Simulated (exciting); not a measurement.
# X-ray absorption near the Mg K edge of MgF₂ from the Bethe–Salpeter equation

MgF₂ in the cubic space group Pa3̄, a = 4.761 Å. The absorbing Mg atom has six F at 1.95 Å as nearest neighbours. The all-electron program exciting solved the Bethe–Salpeter equation for the Mg K edge on LDA bands, with 37 empty bands on 3 × 3 × 3 k-points and a Lorentzian half width of 0.45 eV. The curves differ in how much of the interaction between the excited electron and the core hole they keep.

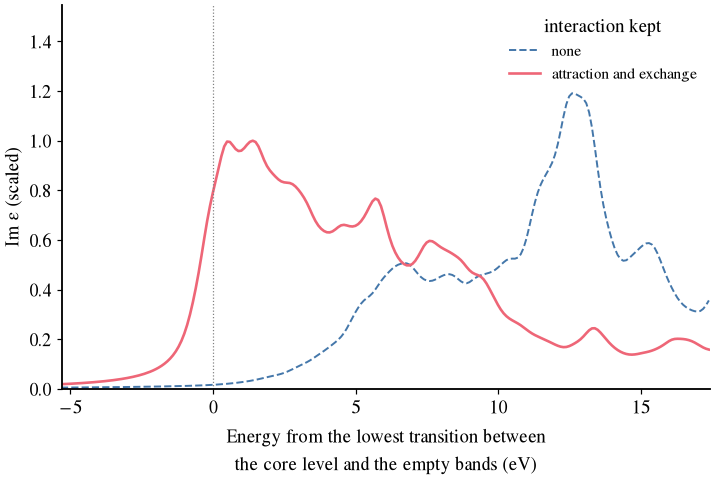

In the range drawn the curve without any interaction is highest at 12.6 eV, the one with the full interaction at 0.5 and 1.4 eV. Of the absorption drawn, the part below 3 eV rises from 2 to 38 %: the attraction between the electron and the hole moves weight down. The first bright line lies 0.6 eV below the plot's zero: there the electron is bound to the core hole, though the broadening merges the line with its neighbours. On 27 k-points such energies aren't converged. Fine structure above the first lines is partly a ripple of the mesh. The computed onset is no measured edge energy, so only energy differences are shown. This is not the usual form of MgF₂, which has the space group P4₂/mnm.

Measured cost of this study's runs, whether or not they are used above (exciting, LDA, LAPW, MgF2, 12 atoms, k-mesh 3×3×3), on shared hosts:

| run | empty bands | hardware | runs | wall time |
| --- | --- | --- | --- | --- |
| SCF | – | 2 MPI ranks of Arm Neoverse V2 | 2 | 1.7 to 1.9 min each |
| core-level BSE | 37 | 2 MPI ranks of Arm Neoverse V2 | 1 | 26 min |
| independent-particle core spectrum, from stored matrix elements | 37 | 2 threads of Arm Neoverse V2 | 1 | 1.5 s |

Each time is that of one step. Some steps read the files of earlier runs, which need not all be listed here.
